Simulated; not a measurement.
# Si: O on a Si site, part 3 of 4

What does O on a Si site do to the electrons of Si (C2/m host)? The defect is relaxed in a supercell and its densities are compared with the perfect crystal's.

DFT PBE, scalar-relativistic, plane waves, PAW. The steps go on from the part before.

### 4 The neutral defect

input.yaml reads:

```yaml
crystal:
  lattice:
    - [-1.0e-06, -7.691861, 0.0]
    - [6.1674, 1.922965, 6.288814]
    - [-7.661131, 1.922965, 6.288814]
  atoms:
    - { symbol: O, position: [0.2661739278, 0.6087633065, 0.4594645952], spin: 0.2 }
    - { symbol: Si, position: [0.4634952121, 0.9917005384, 0.8777578957] }
    - { symbol: Si, position: [0.7061696142, 0.4715977515, 0.3725794363] }
    - { symbol: Si, position: [0.9713205923, 0.9965882116, 0.8807611352] }
    - { symbol: Si, position: [0.0313509743, -0.0117274913, 0.1180799362] }
    - { symbol: Si, position: [0.2876840156, 0.539536903, 0.6106865321], spin: 0.2 }
    - { symbol: Si, position: [0.5228483228, -0.0103326957, 0.1160185973] }
    - { symbol: Si, position: [0.7783961427, 0.5063142752, 0.6122527364] }
    - { symbol: Si, position: [0.1597353919, 0.8892135459, 0.762444246] }
    - { symbol: Si, position: [0.6661894737, 0.8903192031, 0.7667693022] }
    - { symbol: Si, position: [0.3834894874, 0.3733687797, 0.2641402588], spin: 0.2 }
    - { symbol: Si, position: [0.9218883391, 0.3657950136, 0.261164959], spin: -0.08 }
    - { symbol: Si, position: [0.0825910976, 0.6197674589, 0.7284505708] }
    - { symbol: Si, position: [0.590114703, 0.6201685139, 0.7324264761] }
    - { symbol: Si, position: [0.3340440741, 0.1072140498, 0.2261197511] }
    - { symbol: Si, position: [0.8303251895, 0.0973660523, 0.2257438803] }
    - { symbol: Si, position: [0.0219428802, 0.245199571, 0.807487223] }
    - { symbol: Si, position: [0.5058636211, 0.2425733369, 0.8070510411] }
    - { symbol: Si, position: [0.2692412434, 0.732320297, 0.3409478696], spin: 0.2 }
    - { symbol: Si, position: [0.7607669118, 0.7253903382, 0.3170215347] }
    - { symbol: Si, position: [0.2352963521, 0.2735226964, 0.6633231427] }
    - { symbol: Si, position: [0.7386535431, 0.2604353232, 0.6847343711] }
    - { symbol: Si, position: [0.4780381248, 0.7424151067, 0.1940823727] }
    - { symbol: Si, position: [0.9914419628, 0.7398715968, 0.1938260331] }
    - { symbol: Si, position: [0.144599431, 0.0223064612, 0.5610923939] }
    - { symbol: Si, position: [0.6471284285, 0.0198961334, 0.56416076] }
    - { symbol: Si, position: [0.3900997732, 0.506748417, 0.0662736479] }
    - { symbol: Si, position: [0.8946334132, 0.5048005251, 0.0648212672] }
    - { symbol: Si, position: [0.1040781963, 0.4843972769, 0.9285595133] }
    - { symbol: Si, position: [0.6012159795, 0.4811140753, 0.9322620183] }
    - { symbol: Si, position: [0.3555732697, 0.9863732524, 0.4314669494] }
    - { symbol: Si, position: [0.8499451181, 0.9719215034, 0.4300670532] }
magnetization:
  spin_polarized: true
basis:
  ecutwfc: 420
  fft_grid_basis: typed
kpoints:
  mp_grid: { grid: [2, 2, 1] }
hamiltonian:
  xc: pbe
  pseudopotentials: { kind: paw }
scf:
  occupations: { method: gaussian, width: 0.05 }
output:
  forces: true
  stress: false
  eigenvalues: true
  bader: true
  write_density: true
  volumetric_format: npy
  populations: true
```

Run with:

```bash
> dft run input.yaml --threads 4 --pin off --max-ram 10240MiB --backend cpu --events-out ev --progress --plain --runs-dir out
```

The log of the run:

```text
Warning: RAYON_NUM_THREADS=4 ignored (pool sized by the plan → 4); use --threads N
Engine: dft, x86_64-unknown-linux-gnu
Pseudopotentials: kind: paw
Pseudopotential: O, paw, valence charge 6, recommended cutoff 420 eV (normal), O.paw
Pseudopotential: Si, paw, valence charge 4, recommended cutoff 420 eV (normal), Si.paw
Functional definition: PBE
  parameter kappa = 0.804
  parameter beta = 0.06672455060314922
  exchange = pbe_x(kappa = kappa, mu = beta*pi^2/3)
  correlation = pbe_c(beta = beta)
Crystal: 32 atoms, lattice volume = 668.923 Å³
Basis set: ecut = 420 eV, 13067 PW (Γ), exchange–correlation on 108×128×144 points (8 copies of the dense FFT grid, shifted against one another)
Bands: 98, of which v1, the nominal top of the filled ones, is band 65 counted from 1 (64 counted from 0)
Symmetry: 1 space group operations
Space group: P1 (ITA 1), of the structure as read, at distance tolerance 8.7e-5 Å
Magnetic group: BNS 1.1 (UNI 1), of the structure as read, at distance tolerance 8.7e-5 Å
k-points: 4
Non-local potential: O, projectors of the file, l = 0: 2, l = 1: 2, l = 2: 1
Non-local potential: Si, projectors of the file, l = 0: 2, l = 1: 2, l = 2: 2
PAW form: soft (Blöchl's): semilocal exchange-correlation on the pseudo side does not see the compensation charge
PAW one-centre angular grid: O, 110 points (default); XC on 64 Gauss nodes
PAW one-centre angular grid: Si, 110 points (default); XC on 64 Gauss nodes
Initial density: superposition of atomic densities (chi_scale 0.1, normalization cell, long waves kept (reshape's long-wave potential 0.66 eV rms))
Starting moments: Σ|m| = 0.88 μB on 5 of 32 sites
Initial wavefunctions: pseudopotential atomic-orbital guess
Functional: x = pbe(κ = 0.804, μ = 0.2195149727645171), c = pbe(β = 0.06672455060314922)
SCF iter   1: F=—  HF=-20283.962345 eV  |F-HF|=—  |Δ(HF+E_count)|=         —  Δρ=4.07e-2 (↑3.83e-2 ↓4.07e-2)  dr2=1.02e2  dr2_m=3.34e-2  M=0.556 μB ∫|m|=0.684 μB  β_m=0.30  ethr=3.10e-3  ⟨swp⟩=7.0  Hψ=3997  notcnv=0  defer=55
preconditioner: auto → Kerker (q_TF=auto, 2.076 Å⁻¹)  [metal: Δε(μ)=0.020 eV  Ē_g=7.953 eV  σ=0.050 eV  W_gap=0.22  n_scr=106 (ndim 8)  ℏωp=16.4 eV  f_vac=0.000  D(μ)=14.12/eV (n_scr^D=84)]
spin=Collinear: Kerker preconditioning applied to the charge; magnetization (m = ρ↑ − ρ↓) channel mixes plain (no charge-response kernel on spin).
SCF iter   2: F=—  HF=-20278.322688 eV  |F-HF|=—  |Δ(HF+E_count)|=    5.64e0  Δρ=2.24e-2 (↑2.06e-2 ↓2.24e-2)  dr2=2.00e1  dr2_m=4.57e-2  M=0.000 μB ∫|m|=0.224 μB  β_m=0.30  ethr=3.10e-3  ⟨swp⟩=4.5  Hψ=2055  notcnv=0  defer=198
preconditioner: auto → Resta (q_TF=auto, 2.076 Å⁻¹)  ε∞=5.2  [insulator: Δε(μ)=0.256 eV  Ē_g=7.887 eV  σ=0.050 eV  W_gap=1.00  n_scr=106 (ndim 8)  ℏωp=16.2 eV  f_vac=0.000  D(μ)=0.01/eV (n_scr^D=0)  ε∞_Penn≈5.2]
spin=Collinear: Resta preconditioning applied to the charge; magnetization (m = ρ↑ − ρ↓) channel mixes plain (no charge-response kernel on spin).
SCF iter   3: F=—  HF=-20275.511031 eV  |F-HF|=—  |Δ(HF+E_count)|=    2.81e0  Δρ=1.33e-2 (↑1.31e-2 ↓1.33e-2)  dr2=8.52e0  dr2_m=2.31e-2  M=0.071 μB ∫|m|=0.189 μB  β_m=0.30  ethr=3.10e-3  ⟨swp⟩=3.0  Hψ=1462  notcnv=0  defer=213
SCF iter   4: F=—  HF=-20273.909361 eV  |F-HF|=—  |Δ(HF+E_count)|=    1.60e0  Δρ=7.24e-3 (↑7.24e-3 ↓5.30e-3)  dr2=1.68e0  dr2_m=1.31e-2  M=0.071 μB ∫|m|=0.141 μB  β_m=0.30  ethr=3.10e-3  ⟨swp⟩=3.9  Hψ=1209  notcnv=0  defer=221
SCF iter   5: F=—  HF=-20273.620682 eV  |F-HF|=—  |Δ(HF+E_count)|=   2.89e-1  Δρ=2.39e-3 (↑2.05e-3 ↓2.39e-3)  dr2=2.01e-1  dr2_m=8.07e-3  M=0.013 μB ∫|m|=0.105 μB  β_m=0.30  ethr=1.29e-3  ⟨swp⟩=2.9  Hψ=1442  notcnv=0  defer=224
SCF iter   6: F=—  HF=-20273.612778 eV  |F-HF|=—  |Δ(HF+E_count)|=   7.90e-3  Δρ=1.74e-3 (↑1.65e-3 ↓1.74e-3)  dr2=7.93e-2  dr2_m=4.59e-3  M=0.010 μB ∫|m|=0.086 μB  β_m=0.30  ethr=1.55e-4  ⟨swp⟩=2.4  Hψ=743  notcnv=0  defer=224
SCF iter   7: F=—  HF=-20273.631239 eV  |F-HF|=—  |Δ(HF+E_count)|=   1.85e-2  Δρ=8.92e-4 (↑8.92e-4 ↓7.01e-4)  dr2=8.86e-3  dr2_m=2.57e-3  M=0.008 μB ∫|m|=0.071 μB  β_m=0.30  ethr=6.10e-5  ⟨swp⟩=2.2  Hψ=1122  notcnv=0  defer=224
Mixer restart at iter 7: flushing history
spin-set hold released at iteration 7 (site moments contracting): the magnetisation degrees of freedom join the quasi-Newton model from the next iteration; the mixer history was flushed
SCF iter   8: F=—  HF=-20273.633517 eV  |F-HF|=—  |Δ(HF+E_count)|=   2.28e-3  Δρ=6.07e-4 (↑6.07e-4 ↓5.95e-4)  dr2=4.69e-3  dr2_m=1.45e-3  M=0.005 μB ∫|m|=0.060 μB  β_m=0.65  ethr=6.82e-6  ⟨swp⟩=1.5  Hψ=740  notcnv=0  defer=224
SCF iter   9: F=—  HF=-20273.638562 eV  |F-HF|=—  |Δ(HF+E_count)|=   5.05e-3  Δρ=2.55e-4 (↑2.55e-4 ↓1.48e-4)  dr2=1.08e-3  dr2_m=4.04e-5  M=-0.001 μB ∫|m|=0.025 μB  β_m=0.61  ethr=3.61e-6  ⟨swp⟩=2.0  Hψ=1080  notcnv=0  defer=224
SCF iter  10: F=—  HF=-20273.638957 eV  |F-HF|=—  |Δ(HF+E_count)|=   3.95e-4  Δρ=5.65e-5 (↑5.65e-5 ↓5.51e-5)  dr2=9.49e-5  dr2_m=5.91e-6  M=-0.002 μB ∫|m|=0.014 μB  β_m=0.71  ethr=8.29e-7  ⟨swp⟩=2.0  Hψ=1080  notcnv=0  defer=224
SCF iter  11: F=—  HF=-20273.639011 eV  |F-HF|=—  |Δ(HF+E_count)|=   5.32e-5  Δρ=2.61e-5 (↑2.02e-5 ↓2.61e-5)  dr2=1.37e-5  dr2_m=1.85e-6  M=-0.003 μB ∫|m|=0.008 μB  β_m=0.86  ethr=7.30e-8  ⟨swp⟩=2.0  Hψ=1162  notcnv=0  defer=224
SCF iter  12: F=—  HF=-20273.639034 eV  |F-HF|=—  |Δ(HF+E_count)|=   2.32e-5  Δρ=9.96e-6 (↑9.96e-6 ↓5.46e-6)  dr2=1.71e-6  dr2_m=2.75e-7  M=-0.003 μB ∫|m|=0.005 μB  β_m=0.86  ethr=1.06e-8  ⟨swp⟩=2.5  Hψ=1112  notcnv=0  defer=224
SCF iter  13: F=—  HF=-20273.639035 eV  |F-HF|=—  |Δ(HF+E_count)|=   1.43e-6  Δρ=4.67e-6 (↑3.53e-6 ↓4.67e-6)  dr2=1.13e-7  dr2_m=9.45e-8  M=-0.002 μB ∫|m|=0.004 μB  β_m=0.93  ethr=1.32e-9  ⟨swp⟩=2.4  Hψ=1023  notcnv=0  defer=224
SCF iter  14: F=—  HF=-20273.639036 eV  |F-HF|=—  |Δ(HF+E_count)|=   5.24e-7  Δρ=2.50e-6 (↑2.50e-6 ↓2.31e-6)  dr2=2.09e-8  dr2_m=3.41e-8  M=-0.002 μB ∫|m|=0.003 μB  β_m=0.96  ethr=7.69e-11  ⟨swp⟩=16.9  Hψ=5663  notcnv=0
SCF iter  15: F=—  HF=-20273.639036 eV  |F-HF|=—  |Δ(HF+E_count)|=   2.26e-7  Δρ=1.45e-6 (↑1.45e-6 ↓1.44e-6)  dr2=3.00e-9  dr2_m=1.26e-8  M=-0.002 μB ∫|m|=0.002 μB  β_m=0.98  ethr=1.61e-11  ⟨swp⟩=4.8  Hψ=2380  notcnv=0
SCF iter  16: F=—  HF=-20273.639036 eV  |F-HF|=—  |Δ(HF+E_count)|=   1.09e-7  Δρ=8.84e-7 (↑8.77e-7 ↓8.84e-7)  dr2=1.47e-9  dr2_m=4.66e-9  M=-0.001 μB ∫|m|=0.001 μB  β_m=0.99  ethr=2.30e-12  ⟨swp⟩=4.2  Hψ=2291  notcnv=0
SCF iter  17: F=—  HF=-20273.639036 eV  |F-HF|=—  |Δ(HF+E_count)|=   4.55e-8  Δρ=5.17e-7 (↑5.17e-7 ↓4.96e-7)  dr2=1.17e-9  dr2_m=1.52e-9  M=-0.001 μB ∫|m|=0.001 μB  β_m=1.00  ethr=1.13e-12  ⟨swp⟩=4.1  Hψ=2052  notcnv=0
SCF iter  18: F=—  HF=-20273.639036 eV  |F-HF|=—  |Δ(HF+E_count)|=   1.61e-8  Δρ=3.17e-7 (↑2.10e-7 ↓3.17e-7)  dr2=1.02e-9  dr2_m=3.02e-10  M=-0.000 μB ∫|m|=0.000 μB  β_m=1.00  ethr=1.00e-12  ⟨swp⟩=4.4  Hψ=2099  notcnv=0
SCF iter  19: F=-20273.639036 eV  HF=-20273.639036 eV  |F-HF|=9.68e-10  |Δ(HF+E_count)|=   2.00e-9  Δρ=2.78e-7 (↑2.78e-7 ↓2.14e-7)  dr2=1.21e-9  dr2_m=5.56e-11  M=-0.000 μB ∫|m|=0.000 μB  ethr=1.00e-12  ⟨swp⟩=3.2  Hψ=1892  notcnv=0
SCF 1 converged in 19 iterations: F = -20273.639036 eV  dr2 = 1.21e-9
WARN: the starting moments were not kept: the SCF closed with an absolute magnetisation of 6.7e-5 μB, where they sum to 0.88 μB in size (5 sites). That is at most 0.1 of that sum. Measured as dr2_m measures the in/out step, that magnetisation stands 2.1e-10 eV from none, at or under the dr2_threshold of 1.0e-7 eV: it is no larger than a step whose dr2_m would equal this threshold. The system may hold no moment; this SCF shows only that its start led to no more than that. To try another start: raise the starting moments (crystal.atoms[].spin, magnetization.per_species, magnetization.initial_magnetization, or on a non-collinear deck that types none of these the spinor_matrix: blocks that start its atoms; where the total moment is fixed, keep their sum and leave initial_magnetization as it is; typed ones take the place of any that the run laid by itself, positive ones on a crystal's lanthanoids without a Hubbard term where scf.initial_density.shell_occupations: [] is typed) or, if the notice of its spin-set hold's release reads "site moments contracting" or "site moments show no strong build", lengthen the hold (scf.mixing.spin_hold: { on: { confirm: 4 } }). Each may lead to a state that holds a moment. A second SCF, from the converged charge density, with the starting moments and any scf.initial_density.shell_occupations laid on it anew, would have followed, and was not run: the deck does not ask for one (magnetization.retry_lost_moments is false, the default). To let it run, set magnetization.retry_lost_moments: true and run the deck again, where that key's refused combinations let it; where memory then withholds it, that run's warning says so.
SCF converged after 19 iterations
Magnetization: -0.0000 μB (65.0000 up, 65.0000 down)
Absolute magnetization: 0.0001 μB (∫|ρ↑−ρ↓|, with the PAW one-centre terms)
Spin contamination: 0.0000 ħ² per cell (⟨S²⟩ above its minimum at these occupations)
Per-site moments (μB) at R_I (Å): [(-1.8050408158057598e-6, 0.6877379264873686), (-1.924679245759395e-7, 0.9748284094575277), (-2.528376175284335e-7, 0.9690902393692793), (-8.151993612742034e-8, 0.9734677380296096), (-2.000330571822428e-8, 0.9734677380296096), (-3.4830334348362817e-9, 0.6877379264873686), (-9.879872911257898e-7, 0.9748284094575277), (-3.287829271823171e-7, 0.9658073448395706), (4.753984197290806e-9, 0.9766239045473202), (-7.013716733706446e-8, 0.9792271976000146), (-7.452878616124123e-6, 0.9695151115471179), (-6.371284886798623e-6, 0.9745502545422166), (1.7601509312721402e-7, 0.9718942302718618), (-1.0843056358237867e-6, 0.9728026267702311), (-3.013137518395003e-7, 0.9695151115471179), (-2.8333348205811145e-7, 0.9745502545422166), (-5.395377736791752e-8, 0.9600711765721528), (-8.147491499979874e-8, 0.9668802052935876), (-1.0342743076100353e-8, 0.6890219213788562), (-8.50048739753147e-8, 0.9607405745447161), (7.217041982866689e-8, 0.9698556141440781), (-3.0423546619434805e-7, 0.9600711765721528), (-4.2906078995526344e-7, 0.9607405745447161), (2.0862978147629942e-7, 0.9636282359182273), (3.0819152576018248e-9, 0.9627460580455998), (-1.3539832863599893e-7, 0.9626660599453329), (-3.992376456001362e-7, 0.9616739318247471), (-5.237031386273293e-7, 0.9636282359182273), (3.5210920806350806e-8, 0.9616739318247471), (-7.511827709895662e-7, 0.9665782298224872), (-1.0499144761303502e-8, 0.9626660599453329), (-9.461478643860248e-8, 0.9637901313864722)]
Free energy (F): -20273.639036 eV
Harris-Foulkes:  -20273.639036 eV  (|F-HF|=9.68e-10)
Internal energy: -20273.635287 eV  (E = F + TS)
E sigma→0 (E₀):  -20273.637162 eV
Entropy (-TS):   -0.003749 eV (-0.117 meV/atom)
Fermi energy:    5.473949 eV
--- Per-component energies (eV) ---
  E_band       = 44.687287
  E_kinetic    = 1418.318955
  E_local      = -1723.521194  (includes V_loc(G=0)·N_el)
  E_nonlocal   = 848.192552
  E_hartree    = 574.202038
  E_xc         = -1778.439377
  E_vxc        = -1534.958405  (∫ρ·V_xc dr)
  E_paw        = -16053.288041  (= ΣΔE_a)
  E_vpaw       = -111.750422  (= ΣTr[D̂ρ^β])
  E_aug_tail   = 0.002704  (compensation charges beyond the density's cutoff)
  E_ewald      = -3559.102925
  E_smearing   = -0.003749  (= −TS)
  E_closure    = -0.000000  (closes the sum)
  Σ components = -20273.639036   (vs F -20273.639036, Δ=0.00e0)
--- Forces (eV/Å), atoms counted from 1 ---
  atom   1  O     -0.00522665    -0.00665290    -0.01093586
  atom   2  Si     0.00249275     0.00329570     0.00405434
  atom   3  Si     0.00746855    -0.01005046     0.03657296
  atom   4  Si    -0.00266265    -0.00140861     0.00345841
  atom   5  Si    -0.00226275     0.00936235    -0.00768086
  atom   6  Si     0.00402331    -0.01545316     0.01106285
  atom   7  Si     0.05052539    -0.01162234     0.03292609
  atom   8  Si     0.01418130     0.00288254    -0.00311577
  atom   9  Si    -0.00118188     0.00345985     0.00057255
  atom  10  Si     0.01039644     0.00085889     0.00426908
  atom  11  Si     0.06904065    -0.01853208    -0.01780362
  atom  12  Si    -0.00180094    -0.03300505    -0.02629170
  atom  13  Si     0.00270625     0.00140759    -0.00578854
  atom  14  Si     0.00000286     0.01656250    -0.00586046
  atom  15  Si    -0.03095860     0.03280725     0.00263041
  atom  16  Si     0.01991014     0.00455697    -0.01189085
  atom  17  Si    -0.00991349    -0.00990247    -0.00542500
  atom  18  Si     0.00208784    -0.00068353     0.00712462
  atom  19  Si     0.00294924     0.00171251     0.01514682
  atom  20  Si    -0.00375734     0.00692673    -0.00511074
  atom  21  Si    -0.00359379    -0.00420427     0.00638823
  atom  22  Si     0.00315159     0.00296041    -0.01593211
  atom  23  Si    -0.05028617     0.00233986     0.04099846
  atom  24  Si     0.00081295     0.00450683    -0.00250911
  atom  25  Si    -0.00372937    -0.00097183     0.00131871
  atom  26  Si    -0.00152342    -0.00833057     0.01559703
  atom  27  Si    -0.04731533     0.00426787    -0.05891757
  atom  28  Si    -0.01981433     0.01987500    -0.00593691
  atom  29  Si    -0.00480940    -0.00134035     0.01179533
  atom  30  Si     0.00172287    -0.00340518    -0.00453653
  atom  31  Si    -0.00139835     0.00490538    -0.00624037
  atom  32  Si    -0.00123454     0.00287596     0.00006291
  max |Σ_I F_I| component: 3.11e-6 eV/Å
--- Band table (eV; the first three rows and the last of 8) ---
  k-point 0 ↑: bands = ["-14.8123", "-6.2318", "-5.6451", "-5.0583", "-4.5828", "-4.3130", "-4.1692", "-4.0548", "-3.8916", "-3.8647", "-3.7486", "-3.5855", "-3.4572", "-3.3128", "-3.0675", "-2.6370", "-2.2181", "-2.0183", "-1.7356", "-1.5192", "-1.0623", "-1.0199", "-0.8772", "-0.6679", "-0.4286", "-0.3494", "-0.1563", "0.0654", "0.3306", "0.5830", "0.7708", "0.9766", "1.2112", "1.4880", "1.6273", "1.7686", "1.9475", "2.2652", "2.3609", "2.3753", "2.5015", "2.6474", "2.8062", "2.9262", "2.9792", "3.0354", "3.1190", "3.2022", "3.2841", "3.3362", "3.4400", "3.5662", "3.6111", "3.7791", "3.8140", "4.1141", "4.2802", "4.2975", "4.3721", "4.6290", "4.7960", "4.9483", "5.0688", "5.3536", "5.6633", "6.2372", "6.3959", "6.5723", "6.6546", "6.9333", "7.0626", "7.1255", "7.3033", "7.4065", "7.5101", "7.6179", "7.7385", "7.9401", "8.0401", "8.1542", "8.2661", "8.4130", "8.4652", "8.5905", "8.7149", "8.7398", "8.7915", "8.8459", "8.8900", "8.9310", "8.9786", "9.0920", "9.1273", "9.2560", "9.2935", "9.3065", "9.4031", "9.4996"]
[... 3 lines left out ...]
--- Löwdin populations: 32 sites ---
  site symbol       q [e]    m [muB]
     0      O      6.7345    -0.0000
     1     Si      3.9654    -0.0000
     2     Si      3.9415     0.0000
     3     Si      3.9670    -0.0000
     4     Si      3.9595    -0.0000
     5     Si      3.4114    -0.0000
     6     Si      3.9511    -0.0000
     7     Si      3.9578    -0.0000
     8     Si      3.9487     0.0000
     9     Si      3.9469    -0.0000
    10     Si      4.0264    -0.0000
    11     Si      4.0100    -0.0000
    12     Si      3.9820     0.0000
    13     Si      3.9944    -0.0000
    14     Si      3.9440    -0.0000
    15     Si      3.9431    -0.0000
    16     Si      3.9617    -0.0000
    17     Si      3.9580    -0.0000
    18     Si      3.4251     0.0000
    19     Si      3.9665    -0.0000
    20     Si      4.0038     0.0000
    21     Si      3.9603    -0.0000
    22     Si      3.9994    -0.0000
    23     Si      3.9933     0.0000
    24     Si      3.9381     0.0000
    25     Si      3.9538    -0.0000
    26     Si      3.9491    -0.0000
    27     Si      3.9509    -0.0000
    28     Si      3.9489    -0.0000
    29     Si      3.9566    -0.0000
    30     Si      3.9950     0.0000
    31     Si      3.9559    -0.0000
  spilling = 0.010767 (of n_electrons = 130.000000)
--- Bader charges: 32 sites ---
  site symbol  charge [e]  shift [e]    m [muB]
     0      O     -1.6806     0.0051     0.0000
     1     Si      0.0053     0.0008     0.0000
     2     Si      0.0586     0.0062     0.0000
     3     Si      0.0077     0.0012     0.0000
     4     Si      0.0034     0.0004     0.0000
     5     Si      0.8927     0.0007     0.0000
     6     Si      0.0119     0.0003     0.0000
     7     Si      0.0142     0.0024     0.0000
     8     Si      0.0198     0.0004     0.0000
     9     Si      0.0197     0.0002     0.0000
    10     Si      0.0548     0.0041     0.0000
    11     Si      0.0170     0.0005     0.0000
    12     Si      0.0301     0.0031     0.0000
    13     Si     -0.0021     0.0015     0.0000
    14     Si      0.0413     0.0032     0.0000
    15     Si      0.0252     0.0015     0.0000
    16     Si     -0.0592     0.0043     0.0000
    17     Si     -0.0538     0.0039     0.0000
    18     Si      0.8174     0.0040     0.0000
    19     Si     -0.0739     0.0043     0.0000
    20     Si     -0.0444     0.0007     0.0000
    21     Si     -0.0731     0.0070     0.0000
    22     Si     -0.0510     0.0035     0.0000
    23     Si     -0.0381     0.0024     0.0000
    24     Si      0.0143     0.0012     0.0000
    25     Si     -0.0111     0.0020     0.0000
    26     Si      0.0330     0.0062     0.0000
    27     Si      0.0382     0.0052     0.0000
    28     Si     -0.0022     0.0008     0.0000
    29     Si     -0.0017     0.0019     0.0000
    30     Si     -0.0143     0.0037     0.0000
    31     Si      0.0011     0.0001     0.0000
  estimated error of the sums over rays = 7.4e-4 e
```

Run time: 2.1 min. Hardware: 4 threads of Intel Xeon Platinum 8488C (Sapphire Rapids), shared host; peak memory 1.9 GiB.

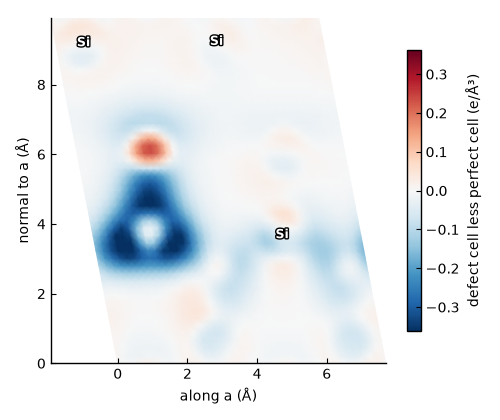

Density of the defect cell less that of the perfect one in a lattice plane of the grid's cell (edges 7.69 and 10.10 Å, at 0.472 of the third edge), which holds Si; moved atoms show as pairs of gain and loss.

(Continued in part 4 of 4.)
